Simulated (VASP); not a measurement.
# Shielding tensors and field gradients of BaTiO3

What are the shielding tensors of BaTiO3? The cell has space group Pm-3m. The start is a cell from a database of measured crystal structures.

Calculated with VASP 6.6.1; PBE, no spin polarisation; plane waves and PAW (Ba_sv, Ti_sv, O), in the first sound run; inputs show where later runs differ.

**1. Set-up**

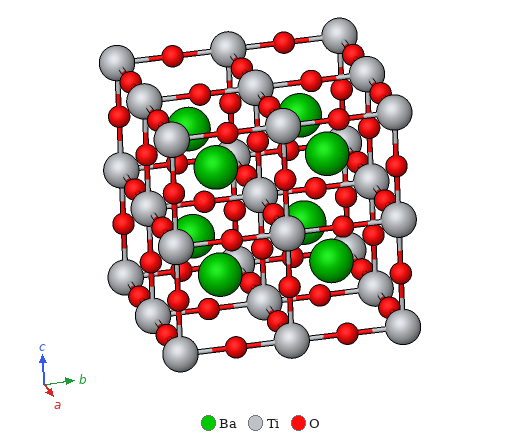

Start, viewed slightly off an axis; barium green, titanium light grey, oxygen red. 2×2×2 cells are drawn. Some periodic images of atoms are drawn too.

Structure file:

```
Ba Ti O
1.0
     4.00600    0.00000    0.00000
     0.00000    4.00600    0.00000
     0.00000    0.00000    4.00600
Ba Ti O
1 1 3
Direct
  0.50000 0.50000 0.50000
  0.00000 0.00000 0.00000
  0.00000 0.00000 0.50000
  0.00000 0.50000 0.00000
  0.50000 0.00000 0.00000
```

**2. Ground state**

Linear response needs an insulator, so the gap is checked first.

Input file INCAR:

```
SYSTEM = BaTiO3
PREC = Accurate
ENCUT = 520
EDIFF = 1E-07
NELM = 100
ISMEAR = 0
SIGMA = 0.01
LREAL = .FALSE.
ALGO = Normal
GGA = PE
NBANDS = 26
LORBIT = 11
LWAVE = .FALSE.
LCHARG = .FALSE.
KPAR = 2
```

Input file POSCAR:

```
BaTiO3
1.0
    4.0060000000      0.0000000000      0.0000000000
    0.0000000000      4.0060000000      0.0000000000
    0.0000000000      0.0000000000      4.0060000000
Ba Ti O
1 1 3
Direct
    0.5000000000      0.5000000000      0.5000000000
    0.0000000000      0.0000000000      0.0000000000
    0.0000000000      0.0000000000      0.5000000000
    0.0000000000      0.5000000000      0.0000000000
    0.5000000000      0.0000000000      0.0000000000
```

Input file KPOINTS:

```
Automatic mesh
0
Gamma
5 5 5
0 0 0
```

PAW data sets: Ba_sv, Ti_sv and O (PBE family, release 64).

The run is started by

```sh
> mpirun -np 2 vasp_std
```

The log of the run:

```text
[banner, memory and clock lines left out]
running    2 mpi-ranks, on    1 nodes
 distrk:  each k-point on    1 cores,    2 groups
 distr:  one band on    1 cores,    1 groups

 POSCAR found type information on POSCAR BaTiO
 POSCAR found :  3 types and       5 ions
 LDA part: xc-table for (Slater+PW92), standard interpolation
 POSCAR, INCAR and KPOINTS ok, starting setup
 FFT: planning ... GRIDC
 FFT: planning ... GRID_SOFT
 FFT: planning ... GRID
 WAVECAR not read
 entering main loop
       N       E                     dE             d eps       ncg     rms          rms(c)
DAV:   1     0.444268673625E+03    0.44427E+03   -0.20699E+04   520   0.163E+03
DAV:   2    -0.865031870737E+01   -0.45292E+03   -0.43924E+03   626   0.443E+02
DAV:   3    -0.489487089751E+02   -0.40298E+02   -0.40051E+02   608   0.140E+02
DAV:   4    -0.509585839336E+02   -0.20099E+01   -0.20072E+01   800   0.286E+01
DAV:   5    -0.509942458474E+02   -0.35662E-01   -0.35653E-01   694   0.346E+00    0.228E+01
DAV:   6    -0.402084724009E+02    0.10786E+02   -0.66576E+01   794   0.708E+01    0.997E+00
DAV:   7    -0.401182152567E+02    0.90257E-01   -0.10162E+01   646   0.232E+01    0.643E+00
DAV:   8    -0.399490484660E+02    0.16917E+00   -0.94011E-01   614   0.868E+00    0.282E+00
DAV:   9    -0.399858048354E+02   -0.36756E-01   -0.26424E-01   734   0.380E+00    0.135E+00
DAV:  10    -0.399681779089E+02    0.17627E-01   -0.85806E-02   630   0.314E+00    0.451E-01
DAV:  11    -0.399670190254E+02    0.11589E-02   -0.70937E-03   764   0.613E-01    0.686E-02
DAV:  12    -0.399671799955E+02   -0.16097E-03   -0.96076E-04   716   0.212E-01    0.110E-01
DAV:  13    -0.399670118579E+02    0.16814E-03   -0.68327E-04   646   0.266E-01    0.212E-02
DAV:  14    -0.399670141139E+02   -0.22559E-05   -0.31571E-05   656   0.540E-02    0.748E-03
DAV:  15    -0.399670136127E+02    0.50110E-06   -0.51237E-06   710   0.231E-02    0.124E-03
DAV:  16    -0.399670135303E+02    0.82450E-07   -0.20577E-07   480   0.394E-03
   1 F= -.39967014E+02 E0= -.39967014E+02  d E =-.321118E-51
```

Run time: 19 s. Hardware: 2 MPI ranks of AMD EPYC 7R43, shared host; peak memory 0.27 GiB; 36 s of CPU time.

Lines that name or quote the potential files are left out of all logs, and their timing lines are given in words.

OUTCAR, selected parts (step 2):

```text
ion  position               nearest neighbor table
   1  0.500  0.500  0.500-   3 2.83   4 2.83   5 2.83   4 2.83   5 2.83   3 2.83   5 2.83   5 2.83
                             3 2.83   4 2.83   4 2.83   3 2.83   2 3.47   2 3.47   2 3.47   2 3.47
   2  0.000  0.000  0.000-   3 2.00   4 2.00   5 2.00   3 2.00   4 2.00   5 2.00   1 3.47   1 3.47
                             1 3.47   1 3.47   1 3.47   1 3.47   1 3.47   1 3.47
   3  0.000  0.000  0.500-   2 2.00   2 2.00   1 2.83   1 2.83   1 2.83   1 2.83
   4  0.000  0.500  0.000-   2 2.00   2 2.00   1 2.83   1 2.83   1 2.83   1 2.83
   5  0.500  0.000  0.000-   2 2.00   2 2.00   1 2.83   1 2.83   1 2.83   1 2.83

  LATTYP: Found a simple cubic cell.
 ALAT       =     4.0060000000

 Subroutine GETGRP returns: Found 48 space group operations
 (whereof 48 operations were pure point group operations)

The static configuration has the point symmetry O_h .

 Found     10 irreducible k-points:

   k-points           NKPTS =     10   k-points in BZ     NKDIM =     10   number of bands    NBANDS=     26

   dimension x,y,z NGX =    30 NGY =   30 NGZ =   30
   dimension x,y,z NGXF=    60 NGYF=   60 NGZF=   60

   ENCUT  =  520.0 eV  38.22 Ry    6.18 a.u.   7.45  7.45  7.45*2*pi/ulx,y,z

   NELECT =      40.0000    total number of electrons

 k-points in reciprocal lattice and weights: Automatic mesh
   0.00000000  0.00000000  0.00000000       0.008
   0.20000000  0.00000000  0.00000000       0.048
   0.40000000  0.00000000  0.00000000       0.048
   0.20000000  0.20000000  0.00000000       0.096
   0.40000000  0.20000000  0.00000000       0.192
   0.40000000  0.40000000  0.00000000       0.096
   0.20000000  0.20000000  0.20000000       0.064
   0.40000000  0.20000000  0.20000000       0.192
   0.40000000  0.40000000  0.20000000       0.192
   0.40000000  0.40000000  0.40000000       0.064

 average (electrostatic) potential at core
       1 -32.8581       2 -77.0204       3 -69.6801       4 -69.6801       5 -69.6801

 E-fermi :   3.8056

 k-point     1 :       0.0000    0.0000    0.0000
  band No.  band energies     occupation
    ...
     16       2.7284      2.00000
     17       2.7284      2.00000
     18       3.6658      2.00000
     19       3.6658      2.00000
     20       3.6658      2.00000
     21       5.5483      0.00000
     22       5.5483      0.00000
     23       5.5483      0.00000
     24       7.6975      0.00000
     25       7.6975      0.00000
    ...

 k-point     2 :       0.2000    0.0000    0.0000
  band No.  band energies     occupation
    ...
     16       2.3525      2.00000
     17       2.4071      2.00000
     18       2.8488      2.00000
     19       3.4246      2.00000
     20       3.4246      2.00000
     21       5.6010      0.00000
     22       6.2426      0.00000
     23       6.2426      0.00000
     24       7.7002      0.00000
     25       8.5986      0.00000
    ...

 k-point     3 :       0.4000    0.0000    0.0000
  band No.  band energies     occupation
    ...
     16       1.9845      2.00000
     17       2.0226      2.00000
     18       2.0226      2.00000
     19       3.1411      2.00000
     20       3.1411      2.00000
     21       5.6899      0.00000
     22       7.1396      0.00000
     23       7.1396      0.00000
     24       7.7039      0.00000
     25       9.5754      0.00000
    ...

  Total        1.3742052      1.3742052      1.3742052      0.0000000      0.0000000      0.0000000
  in kB       34.2475369     34.2475369     34.2475369      0.0000000      0.0000000      0.0000000
  external PRESSURE =      34.2475369 kB  Pullay stress =       0.0000000 kB

  energy-cutoff  :      520.00
  volume of cell :       64.29
      direct lattice vectors                 reciprocal lattice vectors
     4.006000000  0.000000000  0.000000000     0.249625562  0.000000000  0.000000000
     0.000000000  4.006000000  0.000000000     0.000000000  0.249625562  0.000000000
     0.000000000  0.000000000  4.006000000     0.000000000  0.000000000  0.249625562

 POSITION                                       TOTAL-FORCE (eV/Angst)
 -----------------------------------------------------------------------------------
      2.00300      2.00300      2.00300         0.000000      0.000000      0.000000
      0.00000      0.00000      0.00000         0.000000      0.000000      0.000000
      0.00000      0.00000      2.00300         0.000000      0.000000      0.000000
      0.00000      2.00300      0.00000         0.000000      0.000000      0.000000
      2.00300      0.00000      0.00000         0.000000      0.000000      0.000000
 -----------------------------------------------------------------------------------
    total drift:                               -0.000000     -0.000000      0.000000

  FREE ENERGIE OF THE ION-ELECTRON SYSTEM (eV)
  ---------------------------------------------------
  free  energy   TOTEN  =       -39.9670135303 eV

  energy  without entropy=      -39.9670135303  energy(sigma->0) =      -39.96701353

 total charge
# of ion       s       p       d       tot
------------------------------------------
    1        2.008   5.652   0.329   7.989
    2        2.209   6.268   1.694  10.170
    3        1.564   3.467   0.000   5.031
    4        1.564   3.467   0.000   5.031
    5        1.564   3.467   0.000   5.031
--------------------------------------------------
tot          8.908  22.320   2.023  33.251

[... 3 further parts left out ...]
```

The gap is read on the k-mesh alone, so it is an upper bound where the band edges lie off the mesh. LASPH is off, so gradient terms of the non-spherical density inside the spheres are left out; for open d or f shells this can shift gaps and moments. Harder data sets than Ba_sv exist (the GW ones), and pressures, volumes and forces can shift noticeably with them.

A gap read on the k-mesh alone can miss the band edges.

This step gave:

```
free energy (TOTEN)            : -39.97 eV
Fermi energy                   : 3.806 eV
pressure                       : 3.425 GPa
gap on the k-mesh              : 1.848 eV
least direct gap on the k-mesh : 1.883 eV
```

The cell has a gap of 1.85 eV on this mesh and a pressure of +3.4 GPa, which holds the misfit of the given cell and coordinates with this functional, and any error of cutoff, mesh and data sets. Spin-orbit coupling is left out, which can shift or reorder these edges.

[end of part 1 of 5]

[Lines on the potential files, build, host, timing and source positions are cut from VASP's logs without a mark.]

[Logs are printed without paths, hosts, clocks, repeated set-up lines and the standing remarks that a program may print on its own settings, such as how far it seeks lower states.]

[Hosts, paths, dates, database ids (printed as entryN), source tags and the programs' standing remarks are cut or masked in the printed files.]
